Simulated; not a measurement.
**A series of single points on In₂O₃**

System: In₂O₃ (R-3c, 10 atoms in the cell).
Method: DFT PBE, scalar-relativistic, plane waves, PAW, no spin polarisation.

The 7 runs differ only in the geometry, by a strain of the cell at fixed fractional positions. Against run 4, the strain is εzz = η. The structure derives from an entry of the Crystallography Open Database.

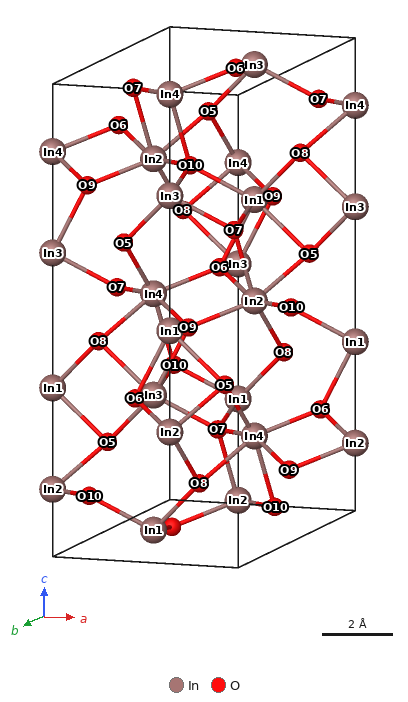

Figure 1. The structure of run 4 (ball-and-stick view of the cell 3 times as large as that of the calculation, set on its symmetry axes, seen at an oblique angle; atoms are numbered from 1 in the order of the input).

### Input of run 4
```yaml
crystal:
  lattice:
    - [2.69465, 1.5557569029, 4.9184289519]
    - [-2.69465, 1.5557569029, 4.9184289519]
    - [0.0, -3.1115138057, 4.9184289519]
  atoms:
    - { symbol: In, position: [0.357202137, 0.357202137, 0.357202137] }
    - { symbol: In, position: [0.142797863, 0.142797863, 0.142797863] }
    - { symbol: In, position: [0.642797863, 0.642797863, 0.642797863] }
    - { symbol: In, position: [0.857202137, 0.857202137, 0.857202137] }
    - { symbol: O, position: [0.5465056545, 0.9534943455, 0.25] }
    - { symbol: O, position: [0.25, 0.5465056545, 0.9534943455] }
    - { symbol: O, position: [0.9534943455, 0.25, 0.5465056545] }
    - { symbol: O, position: [0.4534943455, 0.0465056545, 0.75] }
    - { symbol: O, position: [0.75, 0.4534943455, 0.0465056545] }
    - { symbol: O, position: [0.0465056545, 0.75, 0.4534943455] }
basis:
  ecutwfc: 520.0
kpoints:
  mp_grid: { grid: [6, 6, 6] }
hamiltonian:
  xc: pbe
scf:
  occupations: { method: gaussian, width: 0.05 }
output:
  forces: true
  stress: true
  eigenvalues: true
```

Command:
```bash
dft run input.yaml --threads 2 --pin off --max-ram 4096MiB --backend cpu --events-out ev --progress --plain --runs-dir out
```

Run 3 differs from it as follows:
```diff
-    - [2.69465, 1.5557569029, 4.9184289519]
-    - [-2.69465, 1.5557569029, 4.9184289519]
-    - [0.0, -3.1115138057, 4.9184289519]
+    - [2.69465, 1.5557569029, 4.8364666667]
+    - [-2.69465, 1.5557569029, 4.8364666667]
+    - [0.0, -3.1115138057, 4.8364666667]
```

### Results, with one run withheld

| run | strain parameter η (%) | free energy per atom, from the lowest run given (meV) | pressure (GPa) | gap on the mesh (eV) |
| --- | --- | --- | --- | --- |
| 1 | −5.0002 | 67.75 | 23.93 | 1.77 |
| 2 | −3.3336 | 40.91 | 19.94 | 1.66 |
| 3 | −1.6664 | ? | ? | ? |
| 4 | 0.0000 | 8.18 | 12.96 | 1.40 |
| 5 | 1.6666 | 1.26 | 9.90 | 1.26 |
| 6 | 3.3331 | 0.00 | 7.11 | 1.12 |
| 7 | 5.0003 | 3.98 | 4.57 | 0.97 |

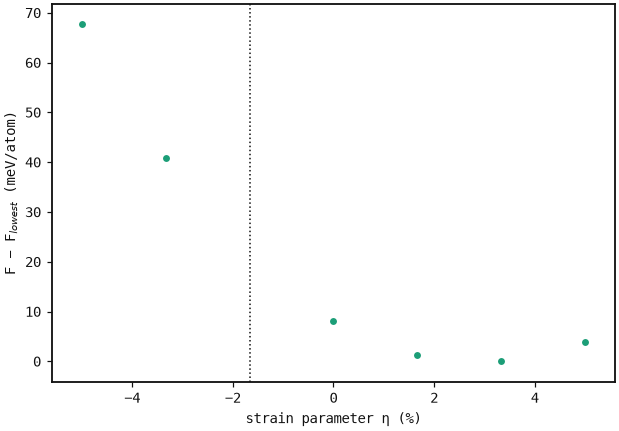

Figure 2. Free energy per atom of the runs given; the dotted line marks run 3.

What should run 3 give?

A cubic polynomial in the coordinate, fitted to the 6 runs given, misses them by at most 0.02 meV per atom. With x = η − 0.2777, it reads F = 6.5985 − 5.3312 x + 1.0932 x² − 0.017378 x³ (meV per atom). At run 3 it gives 21.22 meV per atom, and the run itself gives 21.23. The fit has its minimum at η = 2.8772 %. The gap on the mesh goes, without turning, from 1.77 eV in run 1 to 0.97 eV in run 7; run 3 has 1.53 eV. These are gaps of this functional on this mesh, which can miss the band edges; they aren't the measured gap.

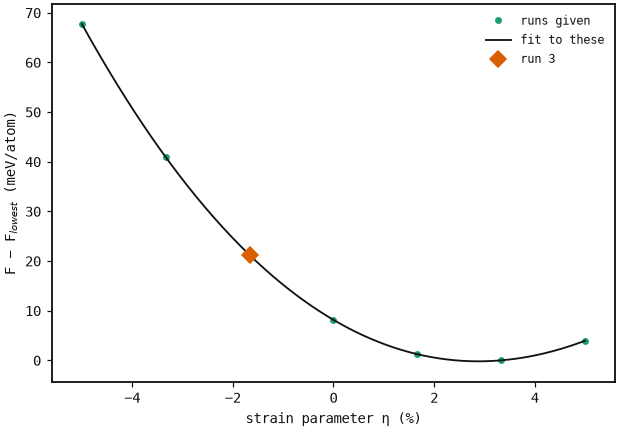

Figure 3. The fit and the withheld run.

### Output, shortened to warnings, some set-up lines, iterations and results (run 3)
```
Basis set: ecut = 520 eV, 3263 PW (Γ), exchange–correlation on 90×90×90 points (8 copies of the dense FFT grid, shifted against one another)
Symmetry: 12 space group operations
k-points: 32 of 216
Initial density: superposition of atomic densities (neutral atoms: chi_scale 0, normalization atom), corrected by the library's trained network
[...]
SCF iter   1: F=—  HF=-25795.975934 eV  |F-HF|=—  |Δ(HF+E_count)|=         —  Δρ=1.33e-3  dr2=4.34e-4  ethr=1.77e-3  ⟨swp⟩=6.3  Hψ=7267  notcnv=0  defer=15
SCF iter   2: F=—  HF=-25795.976667 eV  |F-HF|=—  |Δ(HF+E_count)|=   7.33e-4  Δρ=7.26e-4  dr2=1.16e-4  ethr=4.93e-7  ⟨swp⟩=2.9  Hψ=3977  notcnv=0  defer=66
SCF iter   3: F=—  HF=-25795.977040 eV  |F-HF|=—  |Δ(HF+E_count)|=   3.73e-4  Δρ=2.41e-4  dr2=5.75e-5  ethr=1.32e-7  ⟨swp⟩=2.0  Hψ=2988  notcnv=0  defer=19
SCF iter   4: F=—  HF=-25795.977109 eV  |F-HF|=—  |Δ(HF+E_count)|=   6.94e-5  Δρ=6.46e-5  dr2=4.59e-6  ethr=6.54e-8  ⟨swp⟩=2.0  Hψ=2140  notcnv=0  defer=19
SCF iter   5: F=—  HF=-25795.977110 eV  |F-HF|=—  |Δ(HF+E_count)|=   6.49e-7  Δρ=2.42e-5  dr2=6.20e-7  ethr=5.22e-9  ⟨swp⟩=2.5  Hψ=2979  notcnv=0  defer=19
SCF iter   6: F=—  HF=-25795.977110 eV  |F-HF|=—  |Δ(HF+E_count)|=   1.07e-7  Δρ=1.18e-5  dr2=1.52e-7  ethr=7.04e-10  ⟨swp⟩=2.7  Hψ=2498  notcnv=0  defer=19
SCF iter   7: F=-25795.977110 eV  HF=-25795.977110 eV  |F-HF|=1.73e-8  |Δ(HF+E_count)|=   1.74e-8  Δρ=4.29e-6  dr2=2.19e-8  ethr=1.14e-10  ⟨swp⟩=8.2  Hψ=5915  notcnv=0
SCF 1 converged in 7 iterations: F = -25795.977110 eV  dr2 = 2.19e-8
SCF converged after 7 iterations
Free energy (F): -25795.977110 eV
Harris-Foulkes:  -25795.977110 eV  (|F-HF|=1.73e-8)
Internal energy: -25795.977110 eV  (E = F + TS)
E sigma→0 (E₀):  -25795.977110 eV
Fermi energy:    10.354807 eV
--- Per-component energies (eV) ---
  E_band       = 87.548415
  E_kinetic    = 2044.804544
  E_local      = -5754.794337  (includes V_loc(G=0)·N_el)
  E_nonlocal   = 1777.079102
  E_hartree    = 2224.017660
  E_xc         = -1301.044663
  E_vxc        = -960.374439  (∫ρ·V_xc dr)
  E_paw        = -17595.036015  (= ΣΔE_a)
  E_vpaw       = -1467.206521  (= ΣTr[D̂ρ^β])
  E_aug_tail   = 0.004667  (compensation charges beyond the density's cutoff)
  E_ewald      = -7191.008067
  E_smearing   = -0.000000  (= −TS)
  E_closure    = -0.000000  (closes the sum)
  Σ components = -25795.977110   (vs F -25795.977110, Δ=0.00e0)
--- Forces (eV/Å), atoms counted from 1 ---
  atom   1  In    -0.00000000    -0.00000000    -0.00476141
  atom   2  In    -0.00000000     0.00000000     0.00476141
  atom   3  In     0.00000000     0.00000000     0.00476141
  atom   4  In     0.00000000    -0.00000000    -0.00476141
  atom   5  O     -0.06183308     0.00000000    -0.00000000
  atom   6  O      0.03091654    -0.05354902     0.00000000
  atom   7  O      0.03091654     0.05354902    -0.00000000
  atom   8  O      0.06183308    -0.00000000     0.00000000
  atom   9  O     -0.03091654     0.05354902    -0.00000000
  atom  10  O     -0.03091654    -0.05354902     0.00000000
  max |Σ_I F_I| component: 2.43e-17 eV/Å
--- Stress (GPa, compression-positive) ---
       18.118110       0.000000      -0.000000
        0.000000      18.118110      -0.000000
       -0.000000      -0.000000      12.647527
  P = ⅓ Tr σ = 16.2946 GPa (162.946 kbar)
```

Time and hardware: 7 timed runs behind this (PBE single point; inputs of 10 atoms) took 7.3 to 10 s of wall time each (median 8 s), on 2 threads of Intel Xeon Platinum 8375C (Ice Lake). The hosts were shared, so the times are rough. The program was a development build.
